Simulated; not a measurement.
# Monolayer LaGeI: surface electronic structure, part 2 of 4

How far below the vacuum do the levels of monolayer LaGeI lie, and where along the normal do they sit?

DFT, PBEsol+U, plane-wave PAW, default files, scalar-relativistic (the session's first sound run).

So far, work function, upper face (eV): step 3 (relaxing the atoms) 4.21.

## Step 4: Layer-resolved bands, DOS and potential

The main run: bands along the zone's path, the projected DOS and the planar potential.

input.yaml reads:

```yaml
crystal:
  lattice:
    - [4.4055501738, 0.0, 0.0]
    - [-2.2027750869, 3.8153183682, 0.0]
    - [0.0, 0.0, 23.3359135679]
  atoms:
    - { symbol: I, position: [0.3333333333, 0.6666666667, 0.6737205424] }
    - { symbol: La, position: [0.0, 0.0, 0.5860321142] }
    - { symbol: Ge, position: [0.6666666667, 0.3333333333, 0.5044967765] }
    - { symbol: Ge, position: [0.3333333333, 0.6666666667, 0.4955032235] }
    - { symbol: La, position: [0.0, 0.0, 0.4139678858] }
    - { symbol: I, position: [0.6666666667, 0.3333333333, 0.3262794576] }
kpoints:
  mp_grid: { grid: [12, 12, 1] }
scf:
  occupations: { method: fermi_dirac, width: 0.05 }
  n_extra_bands: 12
hamiltonian:
  xc: pbesol
  pseudopotentials: { kind: paw }
  hubbard: [{ species: La, l: f, u_eff: 6 }]
output:
  forces: true
  write_potential: true
  volumetric_format: []
  efg: { contact_densities: true }
  dos:
    projected: true
    de: 0.05
    e_range: [-30, 12]
    method: { smearing: { sigma: 0.15, scheme: gaussian } }
  eigenstates:
    kpoints:
      - [0.33333333, 0.33333333, 0.0]
      - [0.31666667, 0.31666667, 0.0]
      - [0.3, 0.3, 0.0]
      - [0.28333333, 0.28333333, 0.0]
      - [0.26666667, 0.26666667, 0.0]
      - [0.25, 0.25, 0.0]
      # [... 40 more points ...]
      - [0.36666667, 0.26666667, 0.0]
      - [0.35, 0.3, 0.0]
    e_range: [-8.0, 4.0]
    unfold:
      supercell_matrix: [[1, 0, 0], [0, 1, 0], [0, 0, 1]]
      layers:
        axis: 3
        edges: [0.154869, 0.435263, 0.435363, 0.564637, 0.564737, 0.84513]
```

Started as:

```
dft run input.yaml --threads 4 --pin off --max-ram 12288MiB --backend cpu --events-out ev --progress --plain --runs-dir out
```

Numbers of over 12 decimals in the logs are rounded to 6 here.

Log:

```text
[...]
I, La: output.efg is read without spin–orbit coupling, which moves field gradients at and beside such atoms by some per cent and up to a factor of two; PAW files take it under magnetization.noncollinear and magnetization.spin_orbit
[...]
Crystal: 6 atoms, lattice volume = 392.243 Å³
Basis set: ecut = 420 eV, 7727 PW (Γ), exchange–correlation on 60×60×320 points (8 copies of the dense FFT grid, shifted against one another)
Bands: 54, of which v1, the nominal top of the filled ones, is band 42 counted from 1 (41 counted from 0)
Symmetry: 12 space group operations
[...]
k-points: 19 of 144
[...]
SCF iter   1: F=—  HF=-35701.491008 eV  |F-HF|=—  |Δ(HF+E_count)|=         —  Δρ=1.53e-2  dr2=6.40e0  ethr=3.10e-3  ⟨swp⟩=10.7  Hψ=4397  notcnv=0  defer=20
[...]
SCF iter   9: F=-35700.326472 eV  HF=-35700.326472 eV  |F-HF|=5.22e-8  |Δ(HF+E_count)|=   1.22e-7  Δρ=4.91e-6  dr2=9.49e-8  ethr=1.19e-10  ⟨swp⟩=32.5  Hψ=11830  notcnv=0
SCF 1 converged in 9 iterations: F = -35700.326472 eV  dr2 = 9.49e-8
[...]
SCF converged after 9 iterations
Free energy (F): -35700.326472 eV
[...]
Internal energy: -35700.308935 eV  (E = F + TS)
E sigma→0 (E₀):  -35700.317703 eV
Entropy (-TS):   -0.017537 eV (-2.923 meV/atom)
Fermi energy:    2.471689 eV
[...]
--- Forces (eV/Å), atoms counted from 1 ---
  atom   1  I     -0.00000000     0.00000000     0.10313435
  atom   2  La     0.00000000     0.00000000     0.06492435
  atom   3  Ge     0.00000000     0.00000000     0.00763467
  atom   4  Ge     0.00000000     0.00000000    -0.00763467
  atom   5  La    -0.00000000     0.00000000    -0.06492435
  atom   6  I     -0.00000000     0.00000000    -0.10313435
  max |Σ_I F_I| component: 3.70e-17 eV/Å
--- PAW observables at the nuclei: V_zz in 10²¹ V/m², potentials from the cell's mean, atoms counted from 1 ---
  atom   1  I  V_zz =    -0.785117   η = 0.0000   by run symmetry: allowed
            electrostatic potential = -8881.940335 V   contact ρ = 1601676.192896 e/Å³
  atom   2  La V_zz =    -2.291303   η = 0.0000   by run symmetry: allowed
            electrostatic potential = -9864.572414 V   contact ρ = 2244023.852669 e/Å³
  atom   3  Ge V_zz =   -10.305202   η = 0.0000   by run symmetry: allowed
            electrostatic potential = -4315.306961 V   contact ρ = 209857.542478 e/Å³
  atom   4  Ge V_zz =   -10.305202   η = 0.0000   by run symmetry: allowed
            electrostatic potential = -4315.306961 V   contact ρ = 209857.542478 e/Å³
  atom   5  La V_zz =    -2.291303   η = 0.0000   by run symmetry: allowed
            electrostatic potential = -9864.572414 V   contact ρ = 2244023.852669 e/Å³
  atom   6  I  V_zz =    -0.785117   η = 0.0000   by run symmetry: allowed
            electrostatic potential = -8881.940335 V   contact ρ = 1601676.192896 e/Å³
--- Band table (eV; the first three rows and the last of 19) ---
  k-point 0: bands = [... 38 lower, 0.0350, 0.0350, 0.2535, 2.1579, 2.2345, 2.2345, 3.5406, 3.5406, ... 8 higher]
  k-point 1: bands = [... 38 lower, -0.0964, -0.0243, 0.7563, 1.9923, 2.4479, 2.5074, 3.2508, 3.5770, ... 8 higher]
  k-point 2: bands = [... 38 lower, -0.3260, 0.0872, 1.1991, 2.0021, 2.6102, 2.9449, 3.4052, 3.7198, ... 8 higher]
  k-point 18: bands = [... 38 lower, -0.9973, 0.6031, 0.6031, 3.3329, 3.3329, 3.8639, 4.7830, 4.7830, ... 8 higher]
Occupation matrices written to <dir>
```

The job ended after 16 s (4 threads of AMD EPYC 9R14 (Zen 4), shared host; peak memory 1.9 GiB; 59 s of CPU time).

This step gave:

```yaml
free_energy: -35700.3265 eV
energy_at_zero_smearing: -35700.3177 eV
zero_of_energy: Fermi level
share_of_occupied_states_in_no_projected_shell: 0.0022 of the occupied states in the window
dos_at_the_fermi_level: 1.966 states/eV/cell
```

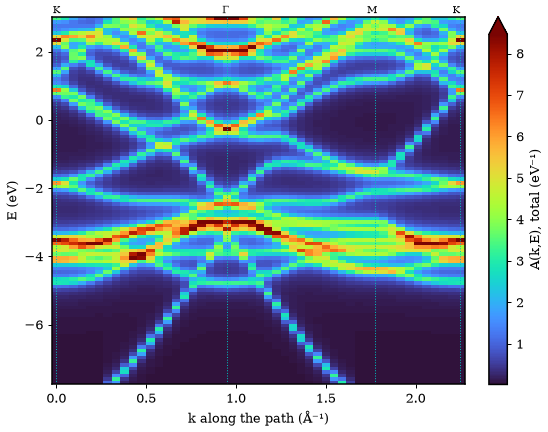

A(k,E), total over k along the path and E. Zero: Fermi level.

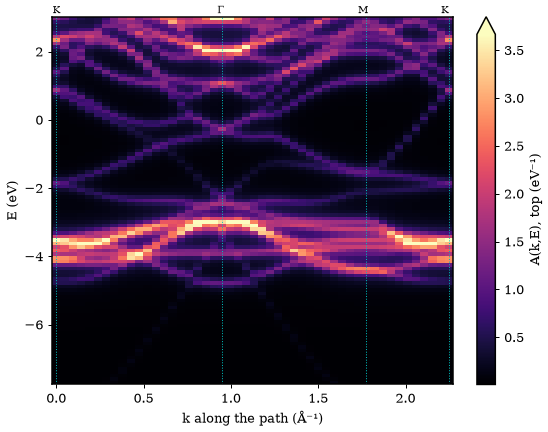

A(k,E), top over k along the path and E. Zero: Fermi level.

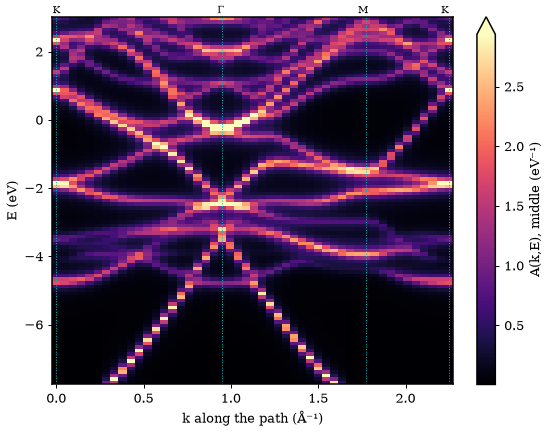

A(k,E), middle over k along the path and E. Zero: Fermi level.

Peaks of A(k,E) at the labelled points: for each region the eleven nearest the zero at most, each over 6 % of that point's highest, and the highest may be left out; weight and spread sum the levels within three half widths or 0.3 eV, so near peaks share levels. Peaks of the spectral function, the first 40 of 81 rows:

```
point  weight on  E (eV)  A (1/eV)  weight near the peak  rms spread of levels (eV)
    K      total   -4.72     3.452                     1                          0
    K      total    -4.1     7.095                     3                       0.13
    K      total   -3.82     5.061                     5                      0.238
    K      total   -3.54     8.818                     4                       0.13
    K      total   -1.86     6.402                     2                          0
    K      total    0.86     6.563                     2                          0
    K      total     1.4     3.541                     1                          0
    K      total    2.32     8.533                     3                      0.041
    K        top   -4.72     0.634                 0.159                          0
    K        top    -4.1     3.419                 1.467                      0.131
    K        top   -3.82      2.43                 2.431                      0.238
    K        top   -3.56     4.036                 1.828                       0.13
    K        top   -1.86     1.161                 0.357                          0
    K        top    0.86     1.649                 0.499                          0
    K        top     1.4     1.007                 0.283                          0
    K        top    2.34     2.808                 0.999                      0.042
    K     middle   -4.72     2.184                 0.682                          0
    K     middle    -4.1     0.255                 0.065                      0.119
    K     middle   -3.48     0.979                 0.327                      0.039
    K     middle   -1.86     4.073                 1.284                          0
    K     middle    0.86      3.26                 1.001                          0
    K     middle     1.4     1.525                 0.433                          0
    K     middle    2.32      2.96                 1.001                      0.036
    Γ      total    -3.9     3.644                     1                          0
    Γ      total   -3.46      4.55                     3                      0.123
    Γ      total   -3.22     7.893                     5                      0.187
    Γ      total   -2.98     7.773                     4                      0.121
    Γ      total   -2.44     7.305                     3                      0.103
    Γ      total   -2.24     4.609                     3                      0.103
    Γ      total   -0.26     8.638                     3                      0.036
    Γ      total    1.06     6.583                     2                          0
    Γ      total     1.8     4.848                     4                      0.111
    Γ      total    2.04     9.639                     4                      0.111
    Γ      total    2.98     11.04                     4                      0.044
    Γ        top   -4.78     1.089                 0.329                          0
    Γ        top    -3.9     1.665                 0.486                          0
    Γ        top    -3.2      2.59                 1.708                      0.152
    Γ        top   -2.98     3.467                 1.597                      0.118
    Γ        top   -2.44     1.807                 0.712                      0.103
    Γ        top   -2.24     1.122                 0.712                      0.103
```

The DOS has structure finer than the step of the table below, so its rows give means over 2 eV, whole bins alone (the curve runs from -26.6 to 2.73 eV). Peaks (eV: height): total -24.5: 53.3, -17.1: 24.9, -13.3: 12.7, -3.9: 10.4; I 5p -3.4: 7.44, -2.4: 1.41; Ge 4p -3.9: 1.80, -3.3: 1.37, -2.3: 2.24, -1.3: 1.17; La 5d -3.9: 1.45, -1.2: 1.50, 1.1: 3.14, 2.5: 5.38; Ge 4s -9.8: 1.08, -8.2: 0.805, -7.6: 0.481, -6.9: 0.408.

* holds the states left over by the projection beside any projected weight of its own. DOS against E, zero at the Fermi level; means over each step; 7 of 11 lines; values in states/eV/cell:

```csv
E (eV),total,I 5p,Ge 4p,La 5d,Ge 4s,La 6s,La 6p*
-24,10.00,3.4e-5,0.00333,0.00219,0.00142,5.0e-4,0
-22,0,0,0,0,0,0,0
-20,0,0,0,0,0,0,0
-18,4.85,0.0356,0.106,0.0187,0.0299,0.0191,0
-16,1.15,0.00652,0.0106,0.00282,5.6e-4,0.00207,0
-14,1.98,9.0e-4,0.00163,0.0791,7.9e-4,0.0670,0.0686
-12,0.0551,6.7e-5,7.5e-4,0.00180,0.0212,0.00558,0.00291
-10,0.968,7.3e-4,0.129,0.100,0.610,0.0647,0.0552
-8,0.640,0.00147,0.180,0.0805,0.345,0.0108,0.0161
-6,0.309,0.00224,0.0968,0.0399,0.162,0.00227,0.00336
-4,6.60,4.46,0.898,0.809,0.0631,0.226,0.0952
-2,2.62,0.618,1.07,0.715,0.0953,0.0232,0.0666
0,1.83,0.133,0.423,1.02,0.123,0.0172,0.0587
```

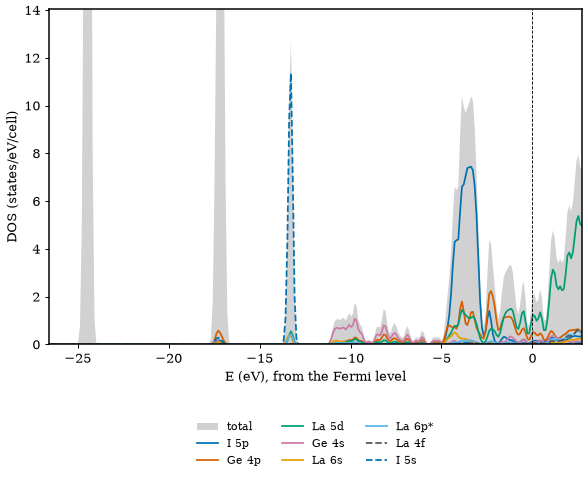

DOS, plotted against E. The peaks of deep states run off the scale.

Simulated valence spectra by photon energy, shown to 13 eV, since a deeper line would dwarf them at some energies; the 100 % can be that line's tail at the edge; this run's widths, added to any smearing of the DOS itself: Gaussian 0.6 eV, Lorentzian 0.2 eV plus 0.05 an eV of depth. Table of intensity by binding energy, zero at the Fermi level; values in % of the maximum within 13 eV:

```
binding energy (eV)  21.2 eV  40.8 eV  1486.7 eV  5950 eV  9251.7 eV
                  0     9.68     13.2       9.16     5.73       5.26
                  2     25.2     27.4       25.8     19.0       17.9
                  4     83.0     83.4       83.7     83.3       83.5
                  6     3.68     5.06       7.10     7.30       7.95
                  8     3.16     5.95       10.6     11.7       13.3
                 10     2.73     7.07       14.0     16.8       19.6
                 12        -     4.53       10.5     14.8       18.5
```

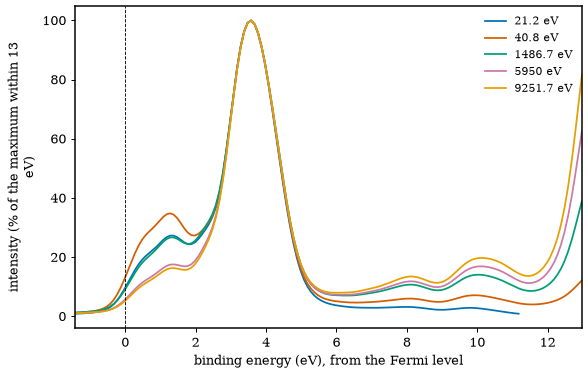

Intensity, plotted against binding energy.

Maxima picked by a test of local sharpness, so broad peaks and shoulders can be missing; peaks within 0.45 eV of a curve's cut are left out. Valence peaks, by row:

```csv
photon energy (eV),binding energy (eV),height (% of the maximum within 13 eV),main shell,its share (%)
21.2,3.55,100,I 5p,79.02
21.2,1.3,27.32,La 5d,65.31
40.8,24.45,48.75,Ge 3d,97.43
40.8,17.15,169.5,La 5p,98.54
40.8,13.35,14.72,I 5s,52.42
40.8,9.9,7.102,La 5d,37.54
40.8,3.55,100,I 5p,72.05
40.8,1.25,34.8,La 5d,75.34
1487,24.45,231.5,Ge 3d,99.43
1487,17.15,171.4,La 5p,96.2
1487,13.3,47.87,I 5s,85.64
1487,10,14.05,Ge 4s,61.82
1487,8.1,10.7,Ge 4s,56.46
1487,3.55,100,I 5p,79.28
1487,1.35,26.69,La 5d,44.05
5950,24.45,25.82,Ge 3d,93.67
5950,17.15,209.9,La 5p,97.46
5950,13.3,77.33,I 5s,91.62
5950,10.1,16.87,Ge 4s,71.23
5950,8.1,11.81,Ge 4s,71.21
5950,3.55,100,I 5p,88.18
5950,1.35,17.55,I 5p,30.33
9252,24.45,13.73,Ge 3d,87.16
9252,17.15,221.6,La 5p,97.17
9252,13.3,101,I 5s,93.28
9252,10.1,19.72,Ge 4s,72.75
9252,8.15,13.46,Ge 4s,74.57
9252,3.55,100,I 5p,89.13
9252,1.35,16.29,I 5p,33.02
```

From the Fermi level. The planar mean, electrostatic potential by z:

| z (Å) | planar mean, electrostatic potential (eV) |
| --- | --- |
| 0 | 4.21 |
| 1 | 4.21 |
| 2 | 4.21 |
| 3 | 4.21 |
| 4 | 4.21 |
| 5 | 4.19 |
| 6 | 3.82 |
| 7 | -1.12 |
| 8 | -2.60 |
| 9 | -5.51 |
| 10 | -7.87 |
| 11 | -5.35 |
| 12 | -9.03 |
| 13 | -5.21 |
| 14 | -8.20 |
| 15 | -2.83 |
| 16 | -1.58 |
| 17 | 3.12 |
| 18 | 4.16 |
| 19 | 4.21 |
| 20 | 4.21 |
| 21 | 4.21 |
| 22 | 4.21 |
| 23 | 4.21 |

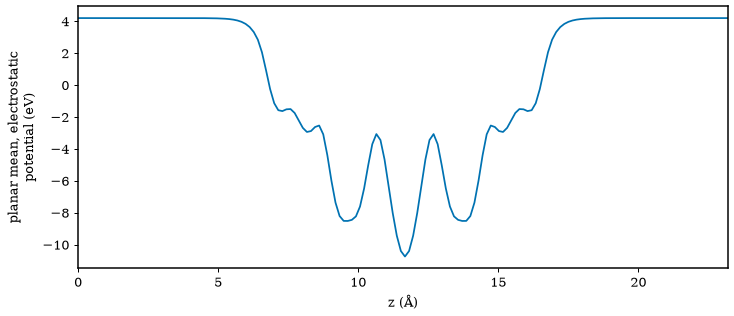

Planar mean, electrostatic potential, plotted against z.

The intensity has structure finer than the step of the table below, so its rows give means over 2.5 eV, whole bins alone (the curve runs from -26.6 to 1.43 eV). Peaks (eV: height): Ge K-beta valence -2.38: 100.0; Ge K-beta valence, E along x -3.58: 88.0; Ge K-beta valence, E along y -3.58: 88.0; Ge K-beta valence, E along z -1.98: 179; Ge L3-N1 -9.97: 100.0, -1.07: 29.2.

Shapes are the site's partial DOS without matrix elements, which overweights lines from ligand s bands. Intensity against emission energy less the core level's binding energy, zero at the Fermi level; means over each step; values in % of the unpolarised maximum:

```
emission energy less the core level's binding energy (eV)  Ge K-beta valence  Ge K-beta valence, E along x  Ge K-beta valence, E along y  Ge K-beta valence, E along z  Ge L3-N1
                                                    -25.0              0.909                         0.945                         0.945                         0.834     0.638
                                                    -22.5               1.28                          1.31                          1.31                          1.22     0.824
                                                    -20.0               2.66                          2.69                          2.69                          2.61      1.58
                                                    -17.5               6.91                          6.90                          6.90                          6.92      4.93
                                                    -15.0               4.74                          4.95                          4.95                          4.31      4.55
                                                    -12.5               6.04                          7.29                          7.29                          3.54      19.1
                                                    -10.0               15.6                          20.7                          20.7                          5.32      84.8
                                                     -7.5               25.2                          31.9                          31.9                          11.9      63.1
                                                     -5.0               55.4                          59.1                          59.1                          48.1      26.3
                                                     -2.5               95.1                          69.4                          69.4                           146      18.0
                                                      0.0               46.3                          31.7                          31.7                          74.3      15.3
```

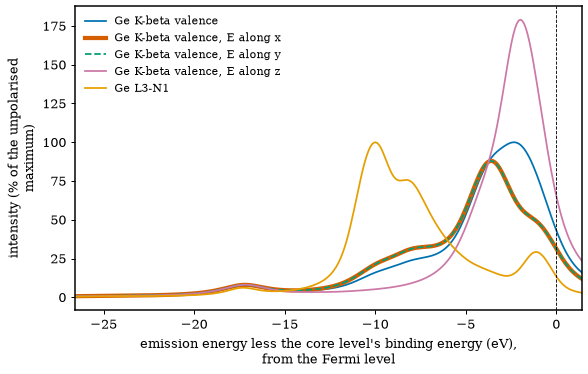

Intensity, plotted against emission energy less the core level's binding energy.

Sums over each group's atoms; left-over states aren't shared out by site. Site centres, by row:

| group | element | shell | occupied states | centre of occupied part (eV) | centre up to the window's top (eV) |
| --- | --- | --- | --- | --- | --- |
| layer 1 | I | 5s | 1.875 | -13.24 | -13.01 |
| layer 1 | I | 5p | 5.177 | -3.633 | -3.337 |
| layer 2 | La | 6s | 0.4287 | -7.201 | -4.974 |
| layer 2 | La | 5p | 5.707 | -17.17 | -17.17 |
| layer 2 | La | 5d | 2.295 | -3.421 | -0.1978 |
| layer 2 | La | 4f | 0.07655 | -3.219 | 0.9699 |
| layer 3 | Ge | 4s | 2.775 | -8.044 | -6.708 |
| layer 3 | Ge | 4p | 5.461 | -4.067 | -3.035 |
| layer 3 | Ge | 3d | 19.99 | -24.44 | -24.44 |
| other layers | La | 6s | 0.4287 | -7.201 | -4.974 |
| other layers | La | 5p | 5.707 | -17.17 | -17.17 |
| other layers | La | 5d | 2.295 | -3.421 | -0.1978 |
| other layers | La | 4f | 0.07655 | -3.219 | 0.9699 |
| other layers | I | 5s | 1.875 | -13.24 | -13.01 |
| other layers | I | 5p | 5.177 | -3.633 | -3.337 |

Table of broadened DOS, unweighted empty DOS by E, zero at the Fermi level; read off at these points:

| E (eV) | broadened DOS, unweighted empty DOS (states/eV/cell) |
| --- | --- |
| -0.93 | 3.8e-4 |
| -0.62 | 0.0164 |
| -0.23 | 0.388 |
| -0.03 | 0.915 |
| 0.07 | 1.20 |
| 0.38 | 1.73 |
| 0.78 | 2.35 |
| 1.07 | 3.47 |
| 1.38 | 3.84 |
| 1.77 | 4.47 |
| 2.08 | 5.65 |

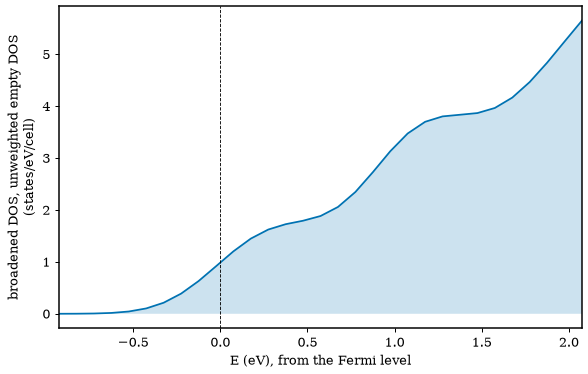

Broadened DOS, unweighted empty DOS, plotted against E.

Recipe: projected DOS times atomic cross section and asymmetry factor (linear light, 30° from the polarisation), occupied states only, Fermi edge at 300 K, a Lorentzian width of 0.2 eV growing by 0.05 eV per eV of binding energy, and a resolution of 0.6 eV. Each atom is damped by exp[−depth/(λ cos θ)], θ = 30° from the normal, λ from the universal curve. Curves are cut 10 eV under the photon energy, above any shell that the free atom's threshold puts out of reach, or at the lower edge of the window: 11.2 eV at 21.2 eV, 26.6 eV at 40.8 eV, 26.6 eV at 1486.7 eV, 26.6 eV at 5950 eV and 26.6 eV at 9251.7 eV. A star in tables and legends marks shells that hold the states left over by the projection (0.2 % of the filled ones), a stand-in for orbitals that the files don't project on. Matrix elements of the solid and inelastic losses aren't modelled, nor non-dipole terms, which matter above 3 keV.

How the area divides among the shells (%):

| shell | 21.2 eV | 40.8 eV | 1486.7 eV | 5950 eV | 9251.7 eV |
| --- | --- | --- | --- | --- | --- |
| I 5s | 0.0 | 1.9 | 6.0 | 14.8 | 18.8 |
| I 5p | 60.1 | 18.4 | 12.1 | 19.3 | 18.6 |
| La 5p | 0.0 | 45.3 | 26.7 | 47.5 | 47.9 |
| La 5d | 29.1 | 14.7 | 4.0 | 2.2 | 1.5 |
| Ge 4s | 0.0 | 1.5 | 3.4 | 6.7 | 7.7 |
| Ge 4p | 10.6 | 1.8 | 2.8 | 2.0 | 1.5 |
| Ge 3d | 0.0 | 15.4 | 44.6 | 6.7 | 3.2 |

Cross sections used, in Mb an electron:

```csv
shell,21.2 eV,40.8 eV,1486.7 eV,5950 eV,9251.7 eV
I 5s,-,0.050,9.6e-4,7.1e-5,2.8e-5
I 5p,1.9,0.19,7.5e-4,3.8e-5,1.2e-5
La 5p,-,0.55,0.0016,8.5e-5,2.8e-5
La 5d,3.4,0.48,6.5e-4,1.2e-5,2.6e-6
Ge 4s,0.0022,0.078,7.4e-4,4.3e-5,1.6e-5
Ge 4p,0.73,0.064,3.6e-4,8.9e-6,2.3e-6
Ge 3d,-,0.17,0.0019,1.0e-5,1.7e-6
```

Regions along c: top from 13.2 to 19.7 Å, middle from 10.2 to 13.2 Å.

States with weight above 0.08 nearest the zero at K of the zone, within the window kept, -7.9 to 3.0 eV (levels that the program groups as degenerate share a row):

```
E (eV)  weight, total  weight, top  weight, middle
 -4.73           1.00         0.16            0.68
 -4.09           2.00         0.97            0.05
 -3.82           1.00         0.49            0.02
 -3.56           2.00         0.96            0.07
 -3.47           1.00         0.37            0.25
 -1.87           2.00         0.36            1.28
  0.86           2.00         0.50            1.00
  1.39           1.00         0.28            0.43
  2.31           2.00         0.61            0.78
  2.40           1.00         0.39            0.23
```

States with weight above 0.08 nearest the zero at Γ of the zone, within the window kept, -7.9 to 3.0 eV (levels that the program groups as degenerate share a row):

```
E (eV)  weight, total  weight, top  weight, middle
 -2.97           2.00         0.96            0.07
 -2.44           2.00         0.48            1.04
 -2.22           1.00         0.23            0.53
 -0.31           1.00         0.32            0.37
 -0.24           2.00         0.28            1.45
  1.07           2.00         0.73            0.53
  1.79           1.00         0.33            0.34
  2.00           1.00         0.41            0.19
  2.06           2.00         0.73            0.54
  2.93           1.00         0.36            0.24
```

States with weight above 0.08 nearest the zero at M of the zone, within the window kept, -7.9 to 3.0 eV (levels that the program groups as degenerate share a row):

```csv
E (eV),"weight, total","weight, top","weight, middle"
-3.22,1.00,0.49,0.02
-2.97,1.00,0.40,0.21
-2.11,1.00,0.14,0.72
-1.58,1.00,0.27,0.45
-1.46,1.00,0.15,0.70
1.19,1.00,0.34,0.32
2.00,1.00,0.38,0.24
2.40,1.00,0.28,0.45
2.66,1.00,0.31,0.37
2.86,1.00,0.31,0.39
```

The largest force component on a free atom is 0.103 eV/Å. The relaxation held a dispersion term that this run leaves out, so the two needn't agree; the term doesn't enter the levels. At the Fermi level the DOS is 1.97 states/eV a cell, and on the broadened curves La 5d holds 59 % of the total there.

(Part 2 of 4 ends here.)

[Logs are printed without paths, hosts, clocks, repeated set-up lines and the standing remarks that a program may print on its own settings, such as how far it seeks lower states.]

[Hosts, paths, dates, database ids (printed as entryN), source tags and the programs' standing remarks are cut or masked in the printed files.]

[Maps of the electrostatic potential energy from the program leave out the sawtooth potential of an applied field or a dipole correction, so their vacuum need not be flat; work functions include it.]
